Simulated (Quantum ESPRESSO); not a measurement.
# Angle-resolved view of bilayer T-TiS2, part 4 of 9

Wanted: the bands by layer, the work function or ionisation potential, and valence spectra of bilayer T-TiS2.

Quantum ESPRESSO 7.5; DFT, PBE, plane waves, ultrasoft GBRV pseudopotentials, scalar-relativistic.

So far. Step 2 (The crystal that the slab is cut from: self-consistent …): The run ends at a pressure of 0.41 GPa, with forces up to 0.15 eV/Å. Step 4 (Projected DOS and spectra): The DOS rests on a finite mesh, so a small value at the Fermi level is uncertain. At the Fermi level the DOS is 0.46 states/eV a cell, and on the broadened curves S 3p holds 47 % of the total there.

## 5. Relaxing the atoms

System of this step: TiS2. The cell holds 6 atoms: 4 S and 2 Ti. Its edges and angles: a = 3.412 Å, b = 3.412 Å, c = 23.543 Å, α = 90.0°, β = 90.0°, γ = 120.0°. It derives from TiS2. How the cell was made: sheets cut from a layered crystal; 2 sheets. Regions: L1, 1 atom (1 S); L2, 1 atom (1 Ti); L3, 1 atom (1 S); rest, 3 atoms (2 S and 1 Ti). Vacuum lies along c.

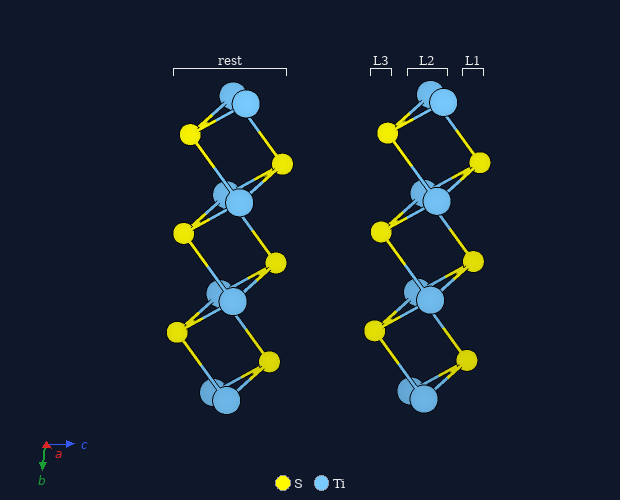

The cell of this step (sulfur yellow, titanium blue). 1×3×1 cells are drawn. Some periodic images of atoms are drawn too.

The cut or typed positions aren't at rest, and spectra shift with geometry, so the relaxation comes first. A dispersion term is on, which sets the spacing of the sheets.

The input, relax.in:

```
&control
  calculation = 'vc-relax'
  prefix = 'pes'
  outdir = './tmp'
  pseudo_dir = './pp'
  tprnfor = .true.
  nstep = 45
  forc_conv_thr = 0.00117
/
&system
  ibrav = 0
  nat = 6
  ntyp = 2
  ecutwfc = 40.0
  ecutrho = 200.0
  occupations = 'smearing'
  nbnd = 32
  smearing = 'fd'
  degauss = 0.00147
  vdw_corr = 'dft-d3'
  dftd3_version = 4
/
&electrons
  conv_thr = 3.6e-08
  mixing_beta = 0.3
  electron_maxstep = 120
  mixing_mode = 'local-TF'
/
&ions
/
&cell
  cell_dofree = '2Dxy'
/
ATOMIC_SPECIES
S 32.0600 s_pbe_v1.4.uspp.F.UPF
Ti 47.8670 ti_pbe_v1.4.uspp.F.UPF
CELL_PARAMETERS angstrom
 3.412000000 0.000000000 0.000000000
 -1.706000000 2.954878678 0.000000000
 0.000000000 0.000000000 23.542500000
ATOMIC_POSITIONS crystal
S 0.333333333 0.666666667 0.681427206
Ti 0.000000000 0.000000000 0.620951471
S 0.666666667 0.333333333 0.560475735
S 0.333333333 0.666666667 0.439524265
Ti 0.000000000 0.000000000 0.379048529
S 0.666666667 0.333333333 0.318572794
K_POINTS automatic
6 6 1 0 0 0
```

Run with:

```
$ OMP_NUM_THREADS=1 mpirun -n 4 pw.x -nk 4 -in relax.in > relax.out
```

The program printed:

```text
[banner, memory and clock lines left out]
Program PWSCF v.7.5 starts

          URL

     Message from routine setup:
     using ibrav=0 with symmetry is DISCOURAGED, use correct ibrav instead

     G-vector sticks info

     bravais-lattice index     =            0
     lattice parameter (alat)  =       6.4477  a.u.
     unit-cell volume          =    1601.7615 (a.u.)^3
     number of atoms/cell      =            6
     number of atomic types    =            2
     number of electrons       =        48.00
     number of Kohn-Sham states=           32
     kinetic-energy cutoff     =      40.0000  Ry
     charge density cutoff     =     200.0000  Ry
     scf convergence threshold =      3.6E-08
     mixing beta               =       0.3000
     number of iterations used =            8  local-TF  mixing
     energy convergence thresh.=      1.0E-04
     force convergence thresh. =      1.2E-03
     press convergence thresh. =      5.0E-01
     Exchange-correlation=  SLA  PW   PBX  PBC
                           (   1   4   3   4   0   0   0)
     nstep                     =           45

     celldm(1)=   6.447746  celldm(2)=   0.000000  celldm(3)=   0.000000
     celldm(4)=   0.000000  celldm(5)=   0.000000  celldm(6)=   0.000000

     crystal axes: (cart. coord. in units of alat)
               a(1) = (   1.000000   0.000000   0.000000 )
               a(2) = (  -0.500000   0.866025   0.000000 )
               a(3) = (   0.000000   0.000000   6.899912 )

     reciprocal axes: (cart. coord. in units 2 pi/alat)
               b(1) = (  1.000000  0.577350 -0.000000 )
               b(2) = (  0.000000  1.154701  0.000000 )
               b(3) = (  0.000000 -0.000000  0.144929 )

     PseudoPot. # 1 for S  read from file:
     ./pp/s_pbe_v1.4.uspp.F.UPF
     Pseudo is Ultrasoft + core correction, Zval =  6.0
     Generated by new atomic code, or converted to UPF format
     Using radial grid of  907 points,  6 beta functions with:
                l(1) =   0
                l(2) =   0
                l(3) =   1
                l(4) =   1
                l(5) =   2
                l(6) =   2
     Q(r) pseudized with  8 coefficients,  rinner =    1.300   1.300   1.300
                                                       1.300   1.300

     PseudoPot. # 2 for Ti read from file:
     ./pp/ti_pbe_v1.4.uspp.F.UPF
     Pseudo is Ultrasoft + core correction, Zval = 12.0
     Generated by new atomic code, or converted to UPF format
     Using radial grid of  851 points,  6 beta functions with:
                l(1) =   0
                l(2) =   0
                l(3) =   1
                l(4) =   1
                l(5) =   2
                l(6) =   2
     Q(r) pseudized with  6 coefficients,  rinner =    1.000   1.000   1.000
                                                       1.000   1.000

     atomic species   valence    mass     pseudopotential
     S                 6.00    32.06000     S ( 1.00)
     Ti               12.00    47.86700     Ti( 1.00)

     12 Sym. Ops., with inversion, found

   Cartesian axes

     site n.     atom                  positions (alat units)
         1        S      tau(   1) = (  -0.0000000   0.5773503   4.7017878  )
         2        Ti     tau(   2) = (   0.0000000   0.0000000   4.2845106  )
         3        S      tau(   3) = (   0.5000000   0.2886751   3.8672333  )
         4        S      tau(   4) = (  -0.0000000   0.5773503   3.0326788  )
         5        Ti     tau(   5) = (   0.0000000   0.0000000   2.6154015  )
         6        S      tau(   6) = (   0.5000000   0.2886751   2.1981243  )

     DFT-D3 Dispersion Correction (3-body terms):
       Reference C6 values for interpolation:

         atom   Coordination number   C6
         S          0.000           268.01
         S          0.995           261.99
         S          1.990           251.62
         Ti         0.000          2723.84
         Ti         1.830           604.00
         Ti         3.868           643.18

       Values used:

         atom   Coordination number  R0_AB[au]  C6      C8
         S          3.289            3.128    251.62  12327.25
         Ti         7.877            3.557    643.18  76289.64
         S          3.397            3.128    251.62  12327.25
         S          3.397            3.128    251.62  12327.25
         Ti         7.877            3.557    643.18  76289.64
         S          3.289            3.128    251.62  12327.25

         Molecular C6 ( Ry / a.u.^6 ) =     12928.38

     number of k points=     7  Fermi-Dirac smearing, width (Ry)=  0.0015
                       cart. coord. in units 2pi/alat
        k(    1) = (   0.0000000   0.0000000   0.0000000), wk =   0.0555556
        k(    2) = (   0.0000000   0.1924501   0.0000000), wk =   0.3333333
        k(    3) = (   0.0000000   0.3849002   0.0000000), wk =   0.3333333
        k(    4) = (   0.0000000  -0.5773503   0.0000000), wk =   0.1666667
        k(    5) = (   0.1666667   0.2886751   0.0000000), wk =   0.3333333
        k(    6) = (   0.1666667   0.4811252   0.0000000), wk =   0.6666667
        k(    7) = (   0.3333333   0.5773503   0.0000000), wk =   0.1111111

     Dense  grid:    76683 G-vectors     FFT dimensions: (  30,  30, 216)

     Smooth grid:    54665 G-vectors     FFT dimensions: (  25,  25, 180)

     Check: negative core charge=   -0.000002

     Initial potential from superposition of free atoms

     starting charge      45.9998, renormalised to      48.0000

     negative rho (up, down):  6.123E-03 0.000E+00
     Starting wfcs are   36 randomized atomic wfcs

     per-process dynamical memory:    75.9 Mb

     Self-consistent Calculation

     iteration #  1     ecut=    40.00 Ry     beta= 0.30
     Davidson diagonalization with overlap
     ethr =  1.00E-02,  avg # of iterations =  2.3

     Threshold (ethr) on eigenvalues was too large:
     Diagonalizing with lowered threshold

     Davidson diagonalization with overlap
     ethr =  6.82E-04,  avg # of iterations =  2.0

     negative rho (up, down):  4.930E-03 0.000E+00

     total energy              =    -335.67662909 Ry
     estimated scf accuracy    <       0.41430582 Ry

     iteration #  2     ecut=    40.00 Ry     beta= 0.30
     Davidson diagonalization with overlap
     ethr =  8.63E-04,  avg # of iterations =  1.0

     negative rho (up, down):  3.483E-03 0.000E+00

     total energy              =    -335.58206098 Ry
     estimated scf accuracy    <       0.28106472 Ry

     iteration #  3     ecut=    40.00 Ry     beta= 0.30
     Davidson diagonalization with overlap
[...]
./pp/s_pbe_v1.4.uspp.F.UPF
     Pseudo is Ultrasoft + core correction, Zval =  6.0
     Generated by new atomic code, or converted to UPF format
     Using radial grid of  907 points,  6 beta functions with:
                l(1) =   0
                l(2) =   0
                l(3) =   1
                l(4) =   1
                l(5) =   2
                l(6) =   2
     Q(r) pseudized with  8 coefficients,  rinner =    1.300   1.300   1.300
                                                       1.300   1.300

     PseudoPot. # 2 for Ti read from file:
     ./pp/ti_pbe_v1.4.uspp.F.UPF
     Pseudo is Ultrasoft + core correction, Zval = 12.0
     Generated by new atomic code, or converted to UPF format
     Using radial grid of  851 points,  6 beta functions with:
                l(1) =   0
                l(2) =   0
                l(3) =   1
                l(4) =   1
                l(5) =   2
                l(6) =   2
     Q(r) pseudized with  6 coefficients,  rinner =    1.000   1.000   1.000
                                                       1.000   1.000

     atomic species   valence    mass     pseudopotential
     S                 6.00    32.06000     S ( 1.00)
     Ti               12.00    47.86700     Ti( 1.00)

     12 Sym. Ops., with inversion, found

   Cartesian axes

     site n.     atom                  positions (alat units)
         1        S      tau(   1) = (  -0.0000000   0.5676381   4.7050328  )
         2        Ti     tau(   2) = (  -0.0000000  -0.0000000   4.2809713  )
         3        S      tau(   3) = (   0.4915890   0.2838190   3.8605987  )
         4        S      tau(   4) = (  -0.0000000   0.5676381   3.0393134  )
         5        Ti     tau(   5) = (   0.0000000   0.0000000   2.6189408  )
         6        S      tau(   6) = (   0.4915890   0.2838190   2.1948793  )

     DFT-D3 Dispersion Correction (3-body terms):
       Reference C6 values for interpolation:

         atom   Coordination number   C6
         S          0.000           268.01
         S          0.995           261.99
         S          1.990           251.62
         Ti         0.000          2723.84
         Ti         1.830           604.00
         Ti         3.868           643.18

       Values used:

         atom   Coordination number  R0_AB[au]  C6      C8
         S          3.351            3.128    251.62  12327.25
         Ti         8.267            3.557    643.18  76289.64
         S          3.487            3.128    251.62  12327.25
         S          3.487            3.128    251.62  12327.25
         Ti         8.267            3.557    643.18  76289.64
         S          3.351            3.128    251.62  12327.25

         Molecular C6 ( Ry / a.u.^6 ) =     12928.38

     number of k points=     7  Fermi-Dirac smearing, width (Ry)=  0.0015
                       cart. coord. in units 2pi/alat
        k(    1) = (   0.0000000   0.0000000   0.0000000), wk =   0.0555556
        k(    2) = (  -0.0000000   0.1957429   0.0000000), wk =   0.3333333
        k(    3) = (  -0.0000000   0.3914857   0.0000000), wk =   0.3333333
        k(    4) = (   0.0000000  -0.5872286   0.0000000), wk =   0.1666667
        k(    5) = (   0.1695183   0.2936143   0.0000000), wk =   0.3333333
        k(    6) = (   0.1695183   0.4893572   0.0000000), wk =   0.6666667
        k(    7) = (   0.3390366   0.5872286   0.0000000), wk =   0.1111111

     Dense  grid:    74019 G-vectors     FFT dimensions: (  30,  30, 216)

     Smooth grid:    52949 G-vectors     FFT dimensions: (  25,  25, 180)

     Check: negative core charge=   -0.000002

     Initial potential from superposition of free atoms

     starting charge      45.9998, renormalised to      48.0000

[...]
Starting wfcs are   36 randomized atomic wfcs

     per-process dynamical memory:    74.6 Mb

     Self-consistent Calculation

[...]
total energy              =    -335.60208148 Ry
[...]
iteration # 14     ecut=    40.00 Ry     beta= 0.30
     Davidson diagonalization with overlap
     ethr =  1.87E-08,  avg # of iterations =  1.6

     negative rho (up, down):  5.616E-03 0.000E+00

     total energy              =    -335.60208255 Ry
     estimated scf accuracy    <       0.00000193 Ry

     iteration # 15     ecut=    40.00 Ry     beta= 0.30
     Davidson diagonalization with overlap
     ethr =  4.01E-09,  avg # of iterations =  2.0

     negative rho (up, down):  5.609E-03 0.000E+00

     total energy              =    -335.60208295 Ry
     estimated scf accuracy    <       0.00000025 Ry

     iteration # 16     ecut=    40.00 Ry     beta= 0.30
     Davidson diagonalization with overlap
     ethr =  5.19E-10,  avg # of iterations =  2.9

     negative rho (up, down):  5.612E-03 0.000E+00

     total energy              =    -335.60208298 Ry
     estimated scf accuracy    <       0.00000005 Ry

     iteration # 17     ecut=    40.00 Ry     beta= 0.30
     Davidson diagonalization with overlap
     ethr =  1.04E-10,  avg # of iterations =  3.9

     negative rho (up, down):  5.625E-03 0.000E+00

     total energy              =    -335.60208299 Ry
     estimated scf accuracy    <       0.00000003 Ry

     iteration # 18     ecut=    40.00 Ry     beta= 0.30
     Davidson diagonalization with overlap
     ethr =  7.24E-11,  avg # of iterations =  2.0

     negative rho (up, down):  5.620E-03 0.000E+00

     total energy              =    -335.60208299 Ry
     estimated scf accuracy    <          4.1E-09 Ry

     iteration # 19     ecut=    40.00 Ry     beta= 0.30
     Davidson diagonalization with overlap
     ethr =  8.50E-12,  avg # of iterations =  2.3

     negative rho (up, down):  5.612E-03 0.000E+00

     total energy              =    -335.60208299 Ry
     estimated scf accuracy    <          4.9E-09 Ry

     iteration # 20     ecut=    40.00 Ry     beta= 0.30
     Davidson diagonalization with overlap
     ethr =  8.50E-12,  avg # of iterations =  2.0

     negative rho (up, down):  5.612E-03 0.000E+00

     total energy              =    -335.60208300 Ry
     estimated scf accuracy    <          4.8E-10 Ry

     iteration # 21     ecut=    40.00 Ry     beta= 0.30
     Davidson diagonalization with overlap
     ethr =  9.99E-13,  avg # of iterations =  2.9

     negative rho (up, down):  5.611E-03 0.000E+00

     End of self-consistent calculation

          k = 0.0000 0.0000 0.0000 (  6605 PWs)   bands (ev):

[...]
k =-0.0000 0.1957 0.0000 (  6657 PWs)   bands (ev):

[...]
k =-0.0000 0.3915 0.0000 (  6633 PWs)   bands (ev):

[...]
k = 0.0000-0.5872 0.0000 (  6610 PWs)   bands (ev):

[...]
k = 0.1695 0.2936 0.0000 (  6617 PWs)   bands (ev):

[...]
k = 0.1695 0.4894 0.0000 (  6586 PWs)   bands (ev):

   -56.5202 -56.5202 -32.8524 -32.8524 -32.7743 -32.7743 -32.7414 -32.7414
   -11.2401 -11.0830 -10.9480 -10.9028  -3.8948  -3.8529  -3.3577  -3.0761
    -2.1114  -1.9596  -1.9318  -1.7572  -1.4993  -1.3433  -1.0349  -0.7787
     1.7466   1.9204   2.5813   2.7141   2.9340   2.9677   4.0372   4.1468

          k = 0.3390 0.5872 0.0000 (  6576 PWs)   bands (ev):

   -56.5183 -56.5183 -32.8254 -32.8254 -32.8248 -32.8248 -32.7377 -32.7376
   -10.9478 -10.9478 -10.8120 -10.8120  -3.4275  -3.4275  -3.2764  -3.1806
    -3.1806  -2.9988  -1.9205  -1.5854  -1.5854  -1.5797  -1.3616  -1.3616
     2.3306   2.3379   2.6156   2.6156   2.8070   2.8070   4.2122   4.2122

     the Fermi energy is     1.0572 ev

!    total energy              =    -335.60208300 Ry
     estimated scf accuracy    <          3.2E-11 Ry
     smearing contrib. (-TS)   =      -0.00019964 Ry
     internal energy E=F+TS    =    -335.60188335 Ry

     The total energy is F=E-TS. E is the sum of the following terms:
     one-electron contribution =   -2014.17217937 Ry
     hartree contribution      =    1011.20741923 Ry
     xc contribution           =     -69.88115
[key lines of the parts left out:]
convergence has been achieved in  12 iterations
```

The job ended after 3.9 min (4 MPI ranks of Intel Xeon Platinum 8259CL at 2.50GHz (Skylake/Cascade Lake), shared host).

Step by step:

```
step  energy less that of the first step (eV)  largest force (eV/Å)  volume (Å³)
   1                                   0.0000                0.1218       237.36
   2                                  -0.0081                0.0555       236.34
   3                                  -0.0143                0.0367       235.23
   4                                  -0.0203                0.1162       233.56
   5                                  -0.0243                0.1798       231.43
   6                                  -0.0264                0.1662       230.35
   7                                  -0.0291                0.0869       229.22
   8                                  -0.0299                0.0213       229.22
   9                                  -0.0300                0.0135       229.44
  10                                  -0.0299                0.0140       229.44
```

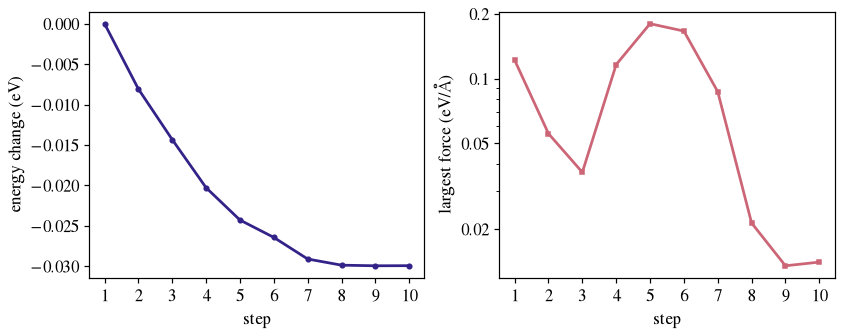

Energy and largest force along the relaxation.

```
cell as run  before  after  change
      a (Å)   3.412  3.355  -1.7 %
      b (Å)   3.412  3.355  -1.7 %
```

The atoms that moved most (Å, along periodic axes as changes of fractional coordinates times the final cell, across vacuum about the mean position):

```
atom     dx     dy      dz  length
  S3  0.000  0.000  -0.023   0.023
  S4  0.000  0.000   0.023   0.023
 Ti2  0.000  0.000  -0.012   0.012
 Ti5  0.000  0.000   0.012   0.012
  S1  0.000  0.000   0.011   0.011
  S6  0.000  0.000  -0.011   0.011
```

The relaxed structure:

```cif
data_structure
_symmetry_space_group_name_H-M 'P 1'
_symmetry_Int_Tables_number 1
_cell_length_a 3.3546
_cell_length_b 3.3546
_cell_length_c 23.5425
_cell_angle_alpha 90.000
_cell_angle_beta 90.000
_cell_angle_gamma 120.000
_cell_volume 229.44
loop_
_atom_site_label
_atom_site_type_symbol
_atom_site_fract_x
_atom_site_fract_y
_atom_site_fract_z
_atom_site_occupancy
S1 S 0.33333 0.66667 0.68190 1
Ti2 Ti 0.00000 0.00000 0.62044 1
S3 S 0.66667 0.33333 0.55951 1
S4 S 0.33333 0.66667 0.44049 1
Ti5 Ti 0.00000 0.00000 0.37956 1
S6 S 0.66667 0.33333 0.31810 1
```

This step gave:

* free energy: -4566.0990 eV
* Fermi energy: 1.057 eV
* pressure: -0.04 GPa

The relaxation ends with a largest force of 0.014 eV/Å.

(Continued in part 5 of 9.)

[Logs are printed without paths, hosts, clocks, repeated set-up lines and the standing remarks that a program may print on its own settings, such as how far it seeks lower states.]

[Hosts, paths, dates, database ids (printed as entryN), source tags and the programs' standing remarks are cut or masked in the printed files.]

[Maps of the electrostatic potential energy from the unnamed code leave out the sawtooth potential of an applied field or a dipole correction, so their vacuum need not be flat; work functions include it.]
